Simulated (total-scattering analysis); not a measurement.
# Neighbours in disordered 78SiO₂–22K₂O (mol %)

The sample is disordered 78SiO₂–22K₂O (mol %) at 900 K, 801 atoms in a periodic box. The method: classical molecular dynamics, Morse and Coulomb pair potential with partial charges (Pedone, Malavasi, Menziani, Cormack and Segre, J. Phys. Chem. B 110, 11780 (2006)). The density is 2.23 g/cm³. All curves are averages over 8.0 ps. How it was made: 801 atoms placed at random at 2.28 g/cm³, melted at 4000 K for 8 ps, cooled at 150 K/ps.

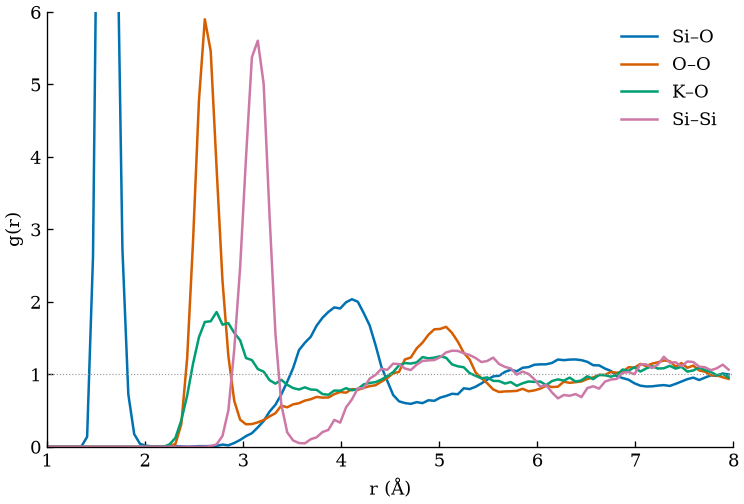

The first peak of Si–O runs out of the frame, up to g = 17. The Si–O curve has its first peak at 1.61 Å and its first minimum at 2.06 Å. Counting up to there gives 4.00 O atoms around each Si. Seen from O there are 1.76 Si: the same bonds, shared out over 2.28 times as many atoms. Between this shell and the next g(r) falls nearly to zero, so the count doesn't depend on the exact end. Far out g(r) tends to 1, the average density: there is no long-range order. K–Si and K–K are left out. O–O and Si–Si pairs mostly aren't bonded: their first peaks are distances between second neighbours. Where g is still large at the end of a shell, the count depends much on where that end is set.

```
pair a–b  first peak (Å)  end of the first shell (Å)  g there  b around a  a around b
    Si–O            1.61                        2.06     0.01        4.00        1.76
     O–O            2.63                        3.10     0.33        5.53        5.53
     K–O            2.74                        3.88     0.74        7.21        1.76
   Si–Si            3.15                        3.62     0.07        3.46        3.46
```

Values given without a source come from calculations.

The run (LAMMPS, dynamics of 36965 steps in all, K116Si209O476, 801 atoms) took 2.3 min on 1 thread of Arm Neoverse V2, shared host.
